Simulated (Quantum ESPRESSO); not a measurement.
# Nd L₃ ELNES/XANES of NdO (Fm-3m) from DFT, part 4 of 4

Aim: the near-edge shape at the Nd L₃ edge of NdO (Fm-3m), and what the core hole does to it.

Quantum ESPRESSO 7.5; X-ray absorption near-edge structure, plane-wave PAW LDA, one-electron final states by a Lanczos continued fraction.

So far. Step 11 (Spectrum with HCH, Nd atom 1): The time allowed ran out, so this step gives no result. Step 14 (Spectrum with XCH, Nd atom 1): The time allowed ran out, so this step gives no result.

## Step 16: Supercell with XCH, Nd atom 1

Level of this step: plane-wave PAW DFT, LDA, scalar-relativistic, self-consistent field (Quantum ESPRESSO).

A test of how far the result depends on this setting.

Changed against the first core-hole run: cutoff (Ry) to 35 and density cutoff (Ry) to 250.

Input file scf.in:

```
&control
   calculation='scf', prefix='x', pseudo_dir='../pp', outdir='tmp', tprnfor=.true.
/
&system
   ibrav=0, nat=12, ntyp=3, nbnd=64
   ecutwfc=35, ecutrho=250
   occupations='smearing', smearing='mv', degauss=0.015
/
&electrons
   conv_thr=1.2e-07, electron_maxstep=120
   mixing_beta=0.5
/
ATOMIC_SPECIES
Nd0 1.0 Nd.lda-spdn-kjpaw-2pch.UPF
Nd 1.0 Nd.lda-spdn-kjpaw.UPF
O 1.0 O.lda-n-kjpaw.UPF
CELL_PARAMETERS angstrom
  2.52581700 5.05163400 2.52581700
  5.05163400 -2.52581700 -2.52581700
  -2.52581700 5.05163400 -2.52581700
ATOMIC_POSITIONS crystal
Nd0  0.00000000 0.00000000 0.00000000
Nd   0.50000000 0.33333333 0.16666667
Nd   0.00000000 0.66666667 0.33333333
Nd   0.00000000 0.33333333 0.66666667
Nd   0.50000000 0.66666667 0.83333333
Nd   0.50000000 0.00000000 0.50000000
O    0.75000000 0.00000000 0.75000000
O    0.25000000 0.33333333 0.91666667
O    0.75000000 0.66666667 0.08333333
O    0.75000000 0.33333333 0.41666667
O    0.25000000 0.66666667 0.58333333
O    0.25000000 0.00000000 0.25000000
K_POINTS automatic
5 5 5 0 0 0
```

Run with:

```console
> OMP_NUM_THREADS=1 mpirun --oversubscribe --bind-to none -np 4 pw.x -nk 4 -in scf.in > scf.out
```

Output:

```text
     [... banner and references ...]
[banner, memory and clock lines left out]
using ibrav=0 with symmetry is DISCOURAGED, use correct ibrav instead

     G-vector sticks info

     bravais-lattice index     =            0
     lattice parameter (alat)  =      11.6917  a.u.
     unit-cell volume          =    1304.9188 (a.u.)^3
     number of atoms/cell      =           12
     number of atomic types    =            3
[...]
atom    1 type  1   force =     0.00000000    0.00000000    0.00000000
     atom    2 type  2   force =    -0.00673621    0.00000000    0.00673621
     atom    3 type  2   force =     0.00008060   -0.00000000   -0.00008060
[...]
atom   11 type  3   force =     0.00056550    0.00009846    0.00469522
     atom   12 type  3   force =    -0.00062369    0.00422840   -0.00062369

     Total force =     0.017560     Total SCF correction =     0.000063

     XML data file, charge density, pseudopotentials, collected wavefunctions
[key lines of the parts left out:]
!    total energy              =   -3157.49395836 Ry
the Fermi energy is    14.8327 ev
convergence has been achieved in  13 iterations
```

The job ended after 90 s (4 MPI ranks of Arm Neoverse V2, shared host; peak memory 0.23 GiB; 6 min of CPU time).

## Step 17: Spectrum with XCH, Nd atom 1

Changed against the first core-hole run: cutoff (Ry) to 35 and density cutoff (Ry) to 250.

Input file xspectra.in:

```
&input_xspectra
   calculation='xanes_dipole', edge='L3'
   prefix='x', outdir='tmp', xiabs=1, xe0=14.8327
   xonly_plot=.false., x_save_file='xanes.sav'
   xniter=3000, xcheck_conv=20, xerror=0.005
   xcoordcrys=.false., xepsilon(1)=1, xepsilon(2)=0, xepsilon(3)=0
/
&plot
   xnepoint=501, xemin=-10, xemax=70, terminator=.true., cut_occ_states=.true.
   xgamma=0.4
/
&pseudos
   filecore='../Nd.wfc'
/
&cut_occ
   cut_desmooth=0.1, cut_stepl=0.05, cut_stepu=0.05, cut_ierror=1e-5
/
4 5 5 0 0 0
```

Run with:

```console
> OMP_NUM_THREADS=1 mpirun --oversubscribe --bind-to none -np 4 xspectra.x -nk 4 -in xspectra.in > xspectra.out
```

Output:

```text
     [... banner and references ...]
Reading input_file

     calculation: xanes_dipole

     xepsilon  [cartesian coordinates]:   1.000000   0.000000   0.000000

     xonly_plot: FALSE
        => complete calculation: Lanczos + spectrum plot

     filecore (core-wavefunction file): ../Nd.wfc

     main plot parameters:
        cut_occ_states: TRUE
        gamma_mode:  constant
        -> using xgamma [eV]:  0.40
        xemin [eV]: -10.00
        xemax [eV]:  70.00
        xnepoint:  501
        xe0 [eV]:  14.832700 (energy zero read in input file)

[...]
|-------------------------------------------------------------
        |   Norm of the initial Lanczos vector: 0.68299385E-02
[...]
!   => CONVERGED at iter    500 with error=  0.00413788
        |-------------------------------------------------------------
     [... 37 further k-points ...]
        ! k-point #    15:  ( 0.1633,  0.4899, -1.1431),  0.0200,   1
        |-------------------------------------------------------------
        |   Norm of the initial Lanczos vector: 0.68302703E-02
[...]
|   Estimated error at iter    260:   0.03541187
        |   Estimated error at iter    280:   0.04160205
```

Wall time 3.5 min (4 MPI ranks); peak memory 0.05 GiB.

The run was cut off at its time limit.

The time allowed ran out, so this step gives no result.

## Step 18: With and without the hole

Both curves are counted from their own zero, so only the shift of weight within the empty states shows.

```
E (eV)  no hole   XCH
  -2.0     0.31  0.43
  -1.0     0.45  0.65
   0.0     0.67  1.01
   1.0     0.95  1.44
   2.0     1.25  1.86
   3.0     1.54  2.04
   4.0     1.74  1.83
   5.0     1.74  1.51
   6.0     1.60  1.21
   7.0     1.34  0.96
   8.0     1.06  0.80
   9.0     0.87  0.72
  10.0     0.79  0.69
  11.0     0.76  0.69
  12.0     0.76  0.70
  13.0     0.72  0.67
  14.0     0.68  0.64
  15.0     0.68  0.65
  16.0     0.72  0.69
  17.0     0.72  0.69
  18.0     0.70  0.67
  19.0     0.68  0.67
  20.0     0.70  0.67
  21.0     0.72  0.68
  22.0     0.70  0.68
  23.0     0.67  0.67
  24.0     0.64  0.66
  25.0     0.65  0.66
  26.0     0.68  0.68
  27.0     0.70  0.73
  28.0     0.74  0.82
  29.0     0.81  0.91
  30.0     0.90  0.95
  31.0     0.96  0.94
  32.0     0.97  0.92
```

With each curve scaled to its own mean, the area from −2 to 6 eV with the hole is 11.2 against 9.3, and the centre of weight from −1 to 20 eV moves by -0.7 eV: the hole pulls the absorber's empty states down.

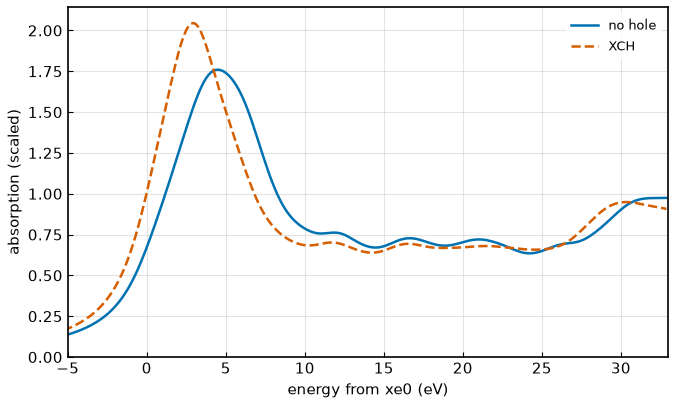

The Nd L₃ edge with and without the core hole, each from its own zero; the highest intensity below 24 eV lies at 3.0 eV with the hole.

## Step 19: Runs not followed above

These runs aren't followed: redraws of a spectrum that repeat one shown, runs with a planted fault or a state judged unsound, or a program's part that gave no sound spectrum.

| program | step | status | elapsed |
| --- | --- | --- | --- |
| Quantum ESPRESSO | no core hole, redrawn | converged | 18 s |
| Quantum ESPRESSO | spectrum with XCH, redrawn | converged | 11 s |

## Step 20: Outcome

* absorber and edge: Nd L₃, atom 1 of the ground-state input (counted from 1)
* surroundings: 6 O at 2.53 Å (octahedral, site symmetry m-3m)
* highest intensity below 24 eV: 3.0 eV above the zero, height 2.05

In words: The Nd L₃ edge of atom 1, with 6 O at 2.53 Å (octahedral, site symmetry m-3m), has its highest intensity of the first 24 eV at 3.0 eV above the zero, 2.0 times the mean level of the first 20 eV (Lorentzian half width 1.82 eV (not a setting of the program: the run's 0.4 eV curve was folded afterwards with a further Lorentzian)). With each curve scaled to its own mean, the area from −2 to 6 eV with the hole is 11.2 against 9.3, and the centre of weight from −1 to 20 eV moves by -0.7 eV: the hole pulls the absorber's empty states down. Only the L₃ part is meant: spin–orbit coupling of the core level isn't computed and the L₂ copy isn't added. The run has no spin polarisation, although Nd can carry a moment. Lanthanide 4f electrons are frozen in the core. The unit cell's mesh shows no gap over 0.35 eV. That is right for a metallic compound; for a small-gap or correlated insulator it would be the fault of the functional or of the assumed magnetic order, and the hole would be screened too well. The holes are only 6.2 Å apart, so the shape is probably not converged with cell size; no larger cell was run here. The structure is a computed Materials Project entry and may be a hypothetical form.

[Banner, clock and machine lines of the logs are left out without a mark of their own.]

[Logs are printed without paths, hosts, clocks, repeated set-up lines and the standing remarks that a program may print on its own settings, such as how far it seeks lower states.]

[Hosts, paths, dates, database ids (printed as entryN), source tags and the programs' standing remarks are cut or masked in the printed files.]

[Lists of maxima count a maximum above −3 eV only where it reaches 4 % of the highest in the window and stands out from its surroundings by 2 % of it (1.5 % where it reaches 55 %); shoulders and weaker maxima are passed over, and of the rest the first, up to two pre-edge ones and the few strongest are named.]
